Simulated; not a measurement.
**BC24: geometry relaxation (part 1 of 3)**

The run: geometry relaxation of BC24 (slab, 25 atoms in the cell). Method and program: DFT PBE+D3(BJ), scalar-relativistic, plane waves, PAW, spin-polarised.

The structure derives from an entry of the Crystallography Open Database. The input holds or restrains some coordinates. Forces given for the steps count only the free coordinates. It belongs to a series of runs on one base structure; here: B at the far end of a hop. Figures and captions count atoms from 1; the log counts them from 0 in places.

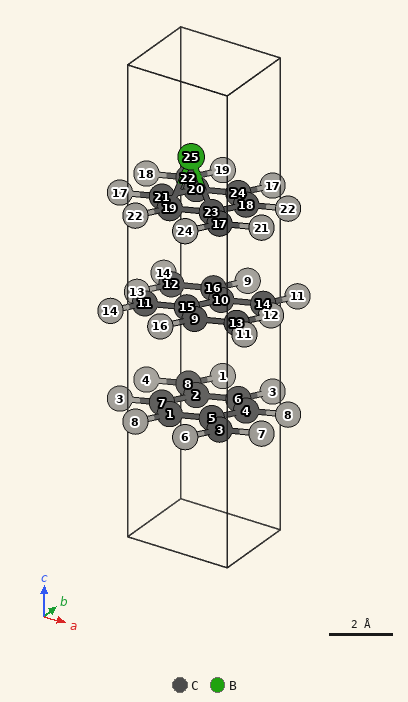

**Figure 1.** The structure as given in the input (ball-and-stick view of the cell of the calculation, with the vacuum cut short, seen slightly off an axis; neighbours outside the cell are drawn fainter; atoms are numbered from 1 in the order of the input). An atom can appear more than once, as a periodic image. Near neighbours in the periodic cell (some may lie outside the picture): C has 3 C at 1.42 Å; C has 1 B at 1.89 to 1.90 Å and 3 C at 1.42 Å; B has 2 C at 1.89 to 1.90 Å.

### The input
```yaml
crystal:
  lattice:
    - [4.9312517595, 0.0, 0.0]
    - [-2.4656258798, 4.2683435428, 0.0]
    - [0.0, 0.0, 25.7842703282]
  atoms:
    - { symbol: C, position: [0.3333498312, 0.1666996623, 0.3296583495] }
    - { symbol: C, position: [0.3333498311, 0.6666996623, 0.3296583495] }
    - { symbol: C, position: [0.8333498311, 0.1666996623, 0.3296583495] }
    - { symbol: C, position: [0.8333498311, 0.6666996623, 0.3296583495] }
    - { symbol: C, position: [0.6666501688, 0.3333003377, 0.3296583495] }
    - { symbol: C, position: [0.6666501688, 0.8333003377, 0.3296583495] }
    - { symbol: C, position: [0.1666501688, 0.3333003377, 0.3296583495] }
    - { symbol: C, position: [0.1666501689, 0.8333003377, 0.3296583495] }
    - { symbol: C, position: [0.5833498311, 0.1666996623, 0.4612166648] }
    - { symbol: C, position: [0.5833498311, 0.6666996623, 0.4612166648] }
    - { symbol: C, position: [0.0833498312, 0.1666996623, 0.4612166648] }
    - { symbol: C, position: [0.0833498311, 0.6666996623, 0.4612166648] }
    - { symbol: C, position: [0.9166501688, 0.3333003377, 0.4612166648] }
    - { symbol: C, position: [0.9166501688, 0.8333003377, 0.4612166648] }
    - { symbol: C, position: [0.4166501688, 0.3333003377, 0.4612166648] }
    - { symbol: C, position: [0.4166501689, 0.8333003377, 0.4612166648] }
    - { symbol: C, position: [0.8333498311, 0.1666996623, 0.59277498] }
    - { symbol: C, position: [0.8333498311, 0.6666996623, 0.59277498] }
    - { symbol: C, position: [0.3333498312, 0.1666996623, 0.59277498] }
    - { symbol: C, position: [0.3333498311, 0.6666996623, 0.59277498] }
    - { symbol: C, position: [0.1666501688, 0.3333003377, 0.59277498] }
    - { symbol: C, position: [0.1666501689, 0.8333003377, 0.59277498] }
    - { symbol: C, position: [0.6666501688, 0.3333003377, 0.59277498] }
    - { symbol: C, position: [0.6666501688, 0.8333003377, 0.59277498] }
    - { symbol: B, position: [0.5039282921, 1.2512556149, 0.6609222445], spin: 1.0 }
basis:
  ecutwfc: 420
kpoints:
  mp_grid: { grid: [6, 6, 1] }
hamiltonian:
  xc: pbe
  dispersion: d3bj
scf:
  occupations: { method: gaussian, width: 0.05 }
output:
  forces: true
  eigenvalues: true
  populations: true
magnetization:
  spin_polarized: true
relax:
  adjacent_minimum: "off"
  f_tol: 0.02
  max_steps: 70
  constraints: [{ sites: [0, 1, 2, 3, 4, 5, 6, 7] }]
efield:
  axis: 3
  dipole_correction: true
  ramp_width: 0.04
```

Run as:
```bash
dft run input.yaml --threads 4 --pin off --max-ram 10240MiB --backend cpu --events-out ev --progress --plain --runs-dir out
```

### Output
```
Engine: dft, aarch64-unknown-linux-gnu
Pseudopotentials: kind: paw
Pseudopotential: C, paw, valence charge 4, recommended cutoff 420 eV (normal), C.paw
Pseudopotential: B, paw, valence charge 3, recommended cutoff 420 eV (normal), B.paw
Functional definition: PBE
  parameter kappa = 0.804
  parameter beta = 0.06672455060314922
  exchange = pbe_x(kappa = kappa, mu = beta*pi^2/3)
  correlation = pbe_c(beta = beta)
Crystal: 25 atoms, lattice volume = 542.714 Å³
Basis set: ecut = 420 eV, 10629 PW (Γ), exchange–correlation on 72×72×360 points (8 copies of the dense FFT grid, shifted against one another)
Bands: 75, of which v1, the nominal top of the filled ones, is band 50 counted from 1 (49 counted from 0)
Symmetry: 1 space group operations
k-points: 20 of 36 (time reversal used)
Non-local potential: C, projectors of the file, l = 0: 2, l = 1: 2, l = 2: 1
Non-local potential: B, projectors of the file, l = 0: 2, l = 1: 2, l = 2: 1
PAW form: soft (Blöchl's): semilocal exchange-correlation on the pseudo side does not see the compensation charge
PAW one-centre angular grid: C, 110 points (default); XC on 64 Gauss nodes
PAW one-centre angular grid: B, 110 points (default); XC on 64 Gauss nodes
Starting moments: Σ|m| = 1 μB on 1 of 25 sites
Initial wavefunctions: pseudopotential atomic-orbital guess
Functional: x = pbe(κ = 0.804, μ = 0.2195149727645171), c = pbe(β = 0.06672455060314922)
SCF iter   1: F=—  HF=-6189.103178 eV  |F-HF|=—  |Δ(HF+E_count)|=         —  Δρ=4.17e-2 (↑4.17e-2 ↓4.08e-2)  dr2=3.78e1  dr2_m=7.30e-2  M=0.434 μB ∫|m|=0.489 μB  β_m=0.30  ethr=3.10e-3  p=-0.000 e·Å  D=-1.18e-8 V/Å  ΔV_dip=0.00 eV  dr2_dipole=8.87e-1  V_vac-E_F(+/−)=7.41/7.41 eV  ⟨swp⟩=10.7  Hψ=18312  notcnv=0  defer=352
efield: sawtooth ramp at fractional position 0.9753 (placed from the atoms, in the widest stretch of the axis that holds none; the zero of the levels goes with the place), width 0.0400; the density the first Hamiltonian is built on has a dipole p = -0.000 e·Å; the dipole correction subtracts the counter field D = -1.18e-8 V/Å, which shifts the + side's vacuum level by +0.00 eV against the − side's; the planar-averaged density in the ramp window peaks in size at 6.5e-8 e/Å³
preconditioner: auto → LDOS  [metal: Δε(μ)=0.035 eV  Ē_g=15.849 eV  σ=0.050 eV  W_gap=0.37  n_scr=82 (ndim 8)  ℏωp=15.9 eV  f_vac=0.553  D(μ)=2.87/eV (n_scr^D=8)]
spin=Collinear: LDOS preconditioning applied to the charge; magnetization (m = ρ↑ − ρ↓) channel mixes plain (no charge-response kernel on spin).
SCF iter   2: F=—  HF=-6180.549065 eV  |F-HF|=—  |Δ(HF+E_count)|=    8.55e0  Δρ=2.62e-2 (↑2.62e-2 ↓2.55e-2)  dr2=1.40e1  dr2_m=6.96e-2  M=0.234 μB ∫|m|=0.270 μB  β_m=0.30  ethr=3.10e-3  p=-0.016 e·Å  D=-5.30e-3 V/Å  ΔV_dip=0.14 eV  dr2_dipole=2.73e-3  V_vac-E_F(+/−)=7.06/6.92 eV  ⟨swp⟩=2.7  Hψ=5741  notcnv=0  defer=752  κ⁻¹=1.0e0(r=1)
preconditioner: auto → Resta (q_TF=auto, 2.055 Å⁻¹)  ε∞=2.0  [insulator: Δε(μ)=0.081 eV  Ē_g=15.478 eV  σ=0.050 eV  W_gap=0.74  n_scr=82 (ndim 8)  ℏωp=15.9 eV  f_vac=0.555  D(μ)=0.96/eV (n_scr^D=4)  ε∞_Penn≈2.0  vacuum switching on, ρ_ref=1.7e-2 e/Å³]
spin=Collinear: Resta preconditioning applied to the charge; magnetization (m = ρ↑ − ρ↓) channel mixes plain (no charge-response kernel on spin).
SCF iter   3: F=—  HF=-6176.376595 eV  |F-HF|=—  |Δ(HF+E_count)|=    4.17e0  Δρ=8.31e-3 (↑8.31e-3 ↓7.45e-3)  dr2=2.10e0  dr2_m=4.03e-2  M=0.223 μB ∫|m|=0.242 μB  β_m=0.30  ethr=3.10e-3  p=-0.350 e·Å  D=-1.17e-1 V/Å  ΔV_dip=3.01 eV  dr2_dipole=7.52e-1  V_vac-E_F(+/−)=6.35/3.34 eV  ⟨swp⟩=2.6  Hψ=5768  notcnv=0  defer=778  κ⁻¹=3.4e-1(r=2)
SCF iter   4: F=—  HF=-6176.132645 eV  |F-HF|=—  |Δ(HF+E_count)|=   2.44e-1  Δρ=4.45e-3 (↑4.36e-3 ↓4.45e-3)  dr2=3.49e-1  dr2_m=1.93e-2  M=0.241 μB ∫|m|=0.257 μB  β_m=0.30  ethr=2.12e-3  p=-0.219 e·Å  D=-7.31e-2 V/Å  ΔV_dip=1.88 eV  dr2_dipole=6.93e-4  V_vac-E_F(+/−)=5.83/3.95 eV  ⟨swp⟩=3.3  Hψ=5342  notcnv=0  defer=760  κ⁻¹=1.4e-2(r=3)
SCF iter   5: F=—  HF=-6176.114874 eV  |F-HF|=—  |Δ(HF+E_count)|=   1.78e-2  Δρ=3.01e-3 (↑2.88e-3 ↓3.01e-3)  dr2=9.49e-2  dr2_m=1.32e-2  M=0.171 μB ∫|m|=0.187 μB  β_m=0.30  ethr=3.53e-4  p=-0.192 e·Å  D=-6.41e-2 V/Å  ΔV_dip=1.65 eV  dr2_dipole=2.07e-2  V_vac-E_F(+/−)=5.63/3.98 eV  ⟨swp⟩=2.1  Hψ=3840  notcnv=0  defer=772  κ⁻¹=6.6e-3(r=4)
SCF iter   6: F=—  HF=-6176.141788 eV  |F-HF|=—  |Δ(HF+E_count)|=   2.69e-2  Δρ=1.86e-3 (↑1.55e-3 ↓1.86e-3)  dr2=7.09e-2  dr2_m=7.11e-3  M=0.180 μB ∫|m|=0.190 μB  β_m=0.30  ethr=9.59e-5  p=-0.129 e·Å  D=-4.29e-2 V/Å  ΔV_dip=1.11 eV  dr2_dipole=2.30e-2  V_vac-E_F(+/−)=5.45/4.34 eV  ⟨swp⟩=2.2  Hψ=3499  notcnv=0  defer=772  κ⁻¹=5.8e-4(r=5)
SCF iter   7: F=—  HF=-6176.161335 eV  |F-HF|=—  |Δ(HF+E_count)|=   1.95e-2  Δρ=1.36e-3 (↑1.36e-3 ↓1.27e-3)  dr2=1.45e-1  dr2_m=5.87e-3  M=0.103 μB ∫|m|=0.118 μB  β_m=0.46  ethr=7.16e-5  p=-0.169 e·Å  D=-5.65e-2 V/Å  ΔV_dip=1.46 eV  dr2_dipole=5.99e-2  V_vac-E_F(+/−)=5.42/3.97 eV  ⟨swp⟩=2.1  Hψ=3853  notcnv=0  defer=771
Mixer restart at iter 7: flushing history
spin-set hold released at iteration 7 (site moments contracting): the magnetisation degrees of freedom join the quasi-Newton model from the next iteration; the mixer history was flushed
SCF iter   8: F=—  HF=-6176.186462 eV  |F-HF|=—  |Δ(HF+E_count)|=   2.51e-2  Δρ=1.28e-3 (↑9.89e-4 ↓1.28e-3)  dr2=4.26e-1  dr2_m=1.39e-3  M=0.202 μB ∫|m|=0.206 μB  β_m=0.62  ethr=7.16e-5  p=-0.079 e·Å  D=-2.62e-2 V/Å  ΔV_dip=0.68 eV  dr2_dipole=2.02e-1  V_vac-E_F(+/−)=5.32/4.64 eV  ⟨swp⟩=2.6  Hψ=4196  notcnv=0  defer=768  κ⁻¹=1.0e0(r=1)
density mixer auto → broyden: no gap read (density of states about μ 0.31 of a free-electron gas's, 82 screened modes)
SCF iter   9: F=—  HF=-6176.156067 eV  |F-HF|=—  |Δ(HF+E_count)|=   3.04e-2  Δρ=6.55e-4 (↑6.55e-4 ↓6.19e-4)  dr2=4.31e-3  dr2_m=1.31e-3  M=0.110 μB ∫|m|=0.115 μB  β_m=0.67  ethr=7.16e-5  p=-0.140 e·Å  D=-4.67e-2 V/Å  ΔV_dip=1.20 eV  dr2_dipole=2.95e-4  V_vac-E_F(+/−)=5.43/4.22 eV  ⟨swp⟩=2.2  Hψ=3860  notcnv=0  defer=769  κ⁻¹=6.5e-3(r=2)
SCF iter  10: F=—  HF=-6176.157774 eV  |F-HF|=—  |Δ(HF+E_count)|=   1.71e-3  Δρ=4.80e-4 (↑4.80e-4 ↓4.36e-4)  dr2=3.75e-3  dr2_m=6.13e-4  M=0.085 μB ∫|m|=0.089 μB  β_m=1.20  ethr=4.35e-6  p=-0.142 e·Å  D=-4.75e-2 V/Å  ΔV_dip=1.22 eV  dr2_dipole=1.21e-3  V_vac-E_F(+/−)=5.42/4.20 eV  ⟨swp⟩=2.0  Hψ=3592  notcnv=0  defer=767  κ⁻¹=3.5e-4(r=3)
SCF iter  11: F=—  HF=-6176.160167 eV  |F-HF|=—  |Δ(HF+E_count)|=   2.39e-3  Δρ=2.58e-4 (↑1.87e-4 ↓2.58e-4)  dr2=1.27e-2  dr2_m=2.81e-5  M=0.041 μB ∫|m|=0.043 μB  β_m=0.69  ethr=3.79e-6  p=-0.134 e·Å  D=-4.46e-2 V/Å  ΔV_dip=1.15 eV  dr2_dipole=5.81e-3  V_vac-E_F(+/−)=5.41/4.26 eV  ⟨swp⟩=2.0  Hψ=3593  notcnv=0  defer=767  κ⁻¹=1.5e-4(r=4)
SCF iter  12: F=—  HF=-6176.159692 eV  |F-HF|=—  |Δ(HF+E_count)|=   4.75e-4  Δρ=1.07e-4 (↑1.07e-4 ↓1.00e-4)  dr2=7.94e-4  dr2_m=2.39e-5  M=0.016 μB ∫|m|=0.019 μB  β_m=0.30  ethr=3.79e-6  p=-0.140 e·Å  D=-4.68e-2 V/Å  ΔV_dip=1.21 eV  dr2_dipole=2.88e-4  V_vac-E_F(+/−)=5.41/4.21 eV  ⟨swp⟩=1.6  Hψ=2407  notcnv=0  defer=768  κ⁻¹=2.3e-5(r=5)
SCF iter  13: F=—  HF=-6176.159863 eV  |F-HF|=—  |Δ(HF+E_count)|=   1.71e-4  Δρ=9.79e-5 (↑9.79e-5 ↓8.89e-5)  dr2=3.95e-3  dr2_m=8.19e-6  M=0.003 μB ∫|m|=0.007 μB  β_m=1.20  ethr=8.02e-7  p=-0.141 e·Å  D=-4.71e-2 V/Å  ΔV_dip=1.22 eV  dr2_dipole=1.95e-3  V_vac-E_F(+/−)=5.42/4.21 eV  ⟨swp⟩=2.0  Hψ=3007  notcnv=0  defer=768  κ⁻¹=3.1e-6(r=6)
SCF iter  14: F=—  HF=-6176.159790 eV  |F-HF|=—  |Δ(HF+E_count)|=   7.31e-5  Δρ=5.85e-5 (↑4.50e-5 ↓5.85e-5)  dr2=1.25e-3  dr2_m=6.53e-7  M=0.005 μB ∫|m|=0.006 μB  β_m=1.20  ethr=8.02e-7  p=-0.137 e·Å  D=-4.57e-2 V/Å  ΔV_dip=1.18 eV  dr2_dipole=5.93e-4  V_vac-E_F(+/−)=5.41/4.23 eV  ⟨swp⟩=2.0  Hψ=2748  notcnv=0  defer=768  κ⁻¹=3.1e-6(r=7)
SCF iter  15: F=—  HF=-6176.159749 eV  |F-HF|=—  |Δ(HF+E_count)|=   4.13e-5  Δρ=1.71e-5 (↑1.41e-5 ↓1.71e-5)  dr2=1.07e-4  dr2_m=5.72e-8  M=0.002 μB ∫|m|=0.002 μB  β_m=1.20  ethr=8.02e-7  p=-0.138 e·Å  D=-4.60e-2 V/Å  ΔV_dip=1.19 eV  dr2_dipole=5.18e-5  V_vac-E_F(+/−)=5.41/4.23 eV  ⟨swp⟩=1.0  Hψ=2454  notcnv=0  defer=767  κ⁻¹=2.7e-7(r=8)
iter 16 did not close the SCF: its close was put off until two iterations running show no level that it waits for move by more than its bar (scf_convergence_deferred on its scf_iter line)
SCF iter  16: F=-6176.159744 eV  HF=-6176.159746 eV  |F-HF|=2.19e-6  |Δ(HF+E_count)|=   2.49e-6  Δρ=4.57e-6 (↑4.57e-6 ↓4.37e-6)  dr2=2.14e-6  dr2_m=8.97e-9  M=0.001 μB ∫|m|=0.001 μB  β_m=1.20  ethr=1.01e-8  p=-0.139 e·Å  D=-4.62e-2 V/Å  ΔV_dip=1.19 eV  dr2_dipole=9.20e-7  V_vac-E_F(+/−)=5.42/4.22 eV  ⟨swp⟩=36.8  Hψ=30734  notcnv=0  κ⁻¹=1.6e-7(r=8)
SCF iter  17: F=-6176.159746 eV  HF=-6176.159747 eV  |F-HF|=7.76e-7  |Δ(HF+E_count)|=   4.58e-7  Δρ=2.51e-6 (↑2.51e-6 ↓2.25e-6)  dr2=7.17e-7  dr2_m=2.85e-9  M=0.001 μB ∫|m|=0.001 μB  ethr=2.16e-9  p=-0.139 e·Å  D=-4.62e-2 V/Å  ΔV_dip=1.19 eV  dr2_dipole=3.46e-7  V_vac-E_F(+/−)=5.42/4.22 eV  ⟨swp⟩=7.2  Hψ=9280  notcnv=0
WARN: the starting moments were not kept: the SCF closed with an absolute magnetisation of 5.2e-4 μB, where they sum to 1 μB in size (1 site). That is at most 0.1 of that sum. Measured as dr2_m measures the in/out step, that magnetisation stands 2.3e-8 eV from none, at or under the dr2_threshold of 1.0e-5 eV: it is no larger than a step whose dr2_m would equal this threshold. The system may hold no moment; this SCF shows only that its start led to no more than that. To try another start: raise the starting moments (crystal.atoms[].spin, magnetization.per_species, magnetization.initial_magnetization, or on a non-collinear deck that types none of these the spinor_matrix: blocks that start its atoms; where the total moment is fixed, keep their sum and leave initial_magnetization as it is; typed ones take the place of any that the run laid by itself, positive ones on a crystal's lanthanoids without a Hubbard term where scf.initial_density.shell_occupations: [] is typed) or, if the notice of its spin-set hold's release reads "site moments contracting" or "site moments show no strong build", lengthen the hold (scf.mixing.spin_hold: { on: { confirm: 4 } }). Each may lead to a state that holds a moment. A second SCF, from the converged charge density, with the starting moments and any scf.initial_density.shell_occupations laid on it anew, would have followed, and was not run: the deck does not ask for one (magnetization.retry_lost_moments is false, the default). To let it run, set magnetization.retry_lost_moments: true and run the deck again, where that key's refused combinations let it; where memory then withholds it, that run's warning says so.
SCF 1 converged in 17 iterations: F = -6176.159746 eV  dr2 = 7.17e-7
  greatest PAW one-centre occupation: 0.673 electrons in one spin orbital (limit 2), on the C atom at site 10 (counted from 0), in its partial waves of l = 0
relax step   1: F+E_penalty+E_count = -6176.15974591 eV  Δ(F+E_penalty+E_count) = +0.000e0 eV  max|allowed force component| = 9.539e-1 eV/Å  Δτ_max = 0.0000 Å  (17 SCF iters, dr2 threshold 1.00e-5 eV, accepted)
Initial density: handed on by an earlier stage of this run
Starting moments: Σ|m| = 1 μB on 1 of 25 sites; this step starts from the density that it was given
Initial wavefunctions: those handed on with the density
iter 1 solved again at ethr=2.11e-5 eV; its pass at ethr=3.10e-3 eV (dr2=2.09e-2 eV) is discarded
```

Run time: the PBE+D3(BJ) relaxation behind this (25 atoms in its input) took 14 min of wall time on 4 threads of Arm Neoverse V1, with a peak memory of 2 GiB. The host was shared, and the program was a development build.
